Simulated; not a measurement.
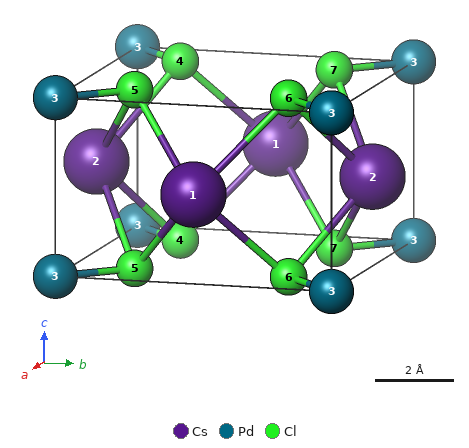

The structure as given in the input (ball-and-stick view of the cell of the calculation, seen slightly off an axis; atoms are numbered from 1 in the order of the input).

## Run report: Cs2PdCl4, single-point calculation (part 1 of 5)

The run: single-point calculation of Cs2PdCl4 (7 atoms in the cell). Method and program: DFT PBEsol+U+J, spin-orbit coupling, plane waves, PAW, U = 6 eV, J = 0.5 eV on Pd atom 3 d.

The structure derives from an entry of the Crystallography Open Database. It belongs to a series of runs on one base structure; here: spin-orbit coupling, direction held. Figures and captions count atoms from 1; the log counts them from 0 in places.

Output:
```
Warning: output.stress: scf.convergence.dr2_threshold = 1e-7 eV (the SCF's general default) is looser than the 7e-10 eV advised for a printed stress (1e-10 eV for each atom of the cell: 7). What an SCF threshold leaves in a stress goes as its square root, and in the free energy as the threshold itself, and one threshold admits the most on a small cell: of the crystals measured, under no hybrid functional and no lock of the moments, on runs that ended without the residual-converged pass, on stresses that held no estimate of that error, the worst erred by over 100 MPa in a component at 1e-7 eV an atom and by under 5 at 1e-10. Set scf.convergence.dr2_threshold to 7e-10 eV or tighter. The threshold is an SCF's pass mark: one that does not reach it within its budget of iterations ends unconverged, or closes short of it on a stop that the run arms, and scf.convergence.dr2_threshold's page says what that costs each kind of run
Warning: output.stress: the lock of the moments that magnetization.spin_locking holds to the close lets an SCF meet its threshold on dr2 anywhere within the lock's freeze window, and the stress can move with the moments there: no threshold on dr2 bounds that. The window is the square root of the freeze energy over magnetization.spin_locking.lambda. Set magnetization.spin_locking.freeze_energy_tol to 1e-7 of magnetization.spin_locking.lambda or tighter (1e-7 eV at magnetization.spin_locking.lambda's default), and hold the SCF's own gates tight with it: the threshold on dr2 and, on a non-collinear run, whose gate on the magnetisation can be let go, scf.convergence.magnetization_residual_energy_tol, under 2e-7 eV over the cell's volume in cubic angstroms (a run under these bars is not thereby shown to hold its stress)
Cs: projections on atomic orbitals take those of the free atom [Kr 4d10] 5s2 5p6 6s1, of charge +0.00 (hamiltonian.pseudopotentials.projection_atoms); the dataset's partial waves leave at most 2.2e-7 of an orbital's norm unspanned inside its sphere
Pd: projections on atomic orbitals take those of the free atom [Ar 3d10] 4s2 4p6 4d10, of charge +0.00 (hamiltonian.pseudopotentials.projection_atoms); the dataset's partial waves leave at most 8.6e-8 of an orbital's norm unspanned inside its sphere
Cl: projections on atomic orbitals take those of the free atom [Ne] 3s2 3p5, of charge +0.00 (hamiltonian.pseudopotentials.projection_atoms); the dataset's partial waves leave at most 1.4e-11 of an orbital's norm unspanned inside its sphere
Engine: dft, aarch64-unknown-linux-gnu
Pseudopotentials: kind: paw_fr
Pseudopotential: Cs, paw_fr, valence charge 9, recommended cutoff 420 eV (normal), Cs.paw#standard-fr
Pseudopotential: Pd, paw_fr, valence charge 18, recommended cutoff 420 eV (normal), Pd.paw#standard-fr
Pseudopotential: Cl, paw_fr, valence charge 7, recommended cutoff 420 eV (normal), Cl.paw#standard-fr
Functional definition: PBEsol
  exchange = pbesol_x
  correlation = pbesol_c
Crystal: 7 atoms, lattice volume = 257.328 Å³
Basis set: ecut = 420 eV, 5047 PW (Γ), exchange–correlation on 100×100×64 points (8 copies of the dense FFT grid, shifted against one another)
Bands: 78, of which v1, the nominal top of the filled ones, is band 64 counted from 1 (63 counted from 0)
Symmetry: 8 space group operations + 8 with time reversal
Magnetic group: BNS 123.345 (UNI 1005), of the structure as read, at distance tolerance 6.4e-5 Å
k-points: 9 of 36
Projection manifold: j_resolved (fully-relativistic pseudo-atomic orbitals)
Non-local potential: Cs, projectors of the file, l = 0: 3, l = 1: 4, l = 2: 4, l = 3: 4
Non-local potential: Pd, projectors of the file, l = 0: 2, l = 1: 4, l = 2: 4, l = 3: 2
Non-local potential: Cl, projectors of the file, l = 0: 2, l = 1: 4, l = 2: 4
PAW form: soft (Blöchl's): semilocal exchange-correlation on the pseudo side does not see the compensation charge
PAW frozen core: Cs, regenerated for the run's functional, and the local potential with it (the file was generated under x = pbe(κ = 0.804, μ = 0.2195149727645171), c = pbe(β = 0.06672455060314922))
PAW frozen core: Pd, regenerated for the run's functional, and the local potential with it (the file was generated under x = pbe(κ = 0.804, μ = 0.2195149727645171), c = pbe(β = 0.06672455060314922))
PAW frozen core: Cl, regenerated for the run's functional, and the local potential with it (the file was generated under x = pbe(κ = 0.804, μ = 0.2195149727645171), c = pbe(β = 0.06672455060314922))
PAW one-centre angular grid: Cs, 194 points (default); XC on 64 Gauss nodes
PAW one-centre angular grid: Pd, 590 points (default); XC on 64 Gauss nodes
PAW one-centre angular grid: Cl, 110 points (default); XC on 64 Gauss nodes
Initial density: superposition of atomic densities (chi_scale 0.1, normalization cell, long waves kept (reshape's long-wave potential 0.02 eV rms))
Starting moments: Σ|m| = 2 μB on 1 of 7 sites
Initial wavefunctions: pseudopotential atomic-orbital guess
Functional: x = pbesol(κ = 0.804, μ = 0.12345679012345678), c = pbesol(β = 0.046)
```

Time and hardware: the run behind this (7 atoms in its input) needed 4.3 min of wall time on 4 threads of Arm Neoverse V1, with a peak memory of 1.8 GiB. Launch command: `dft run input.yaml --threads 4 --pin off --max-ram 6144MiB --backend cpu --events-out ev --progress --plain --runs-dir out`. The host was shared, and the program was a development build.
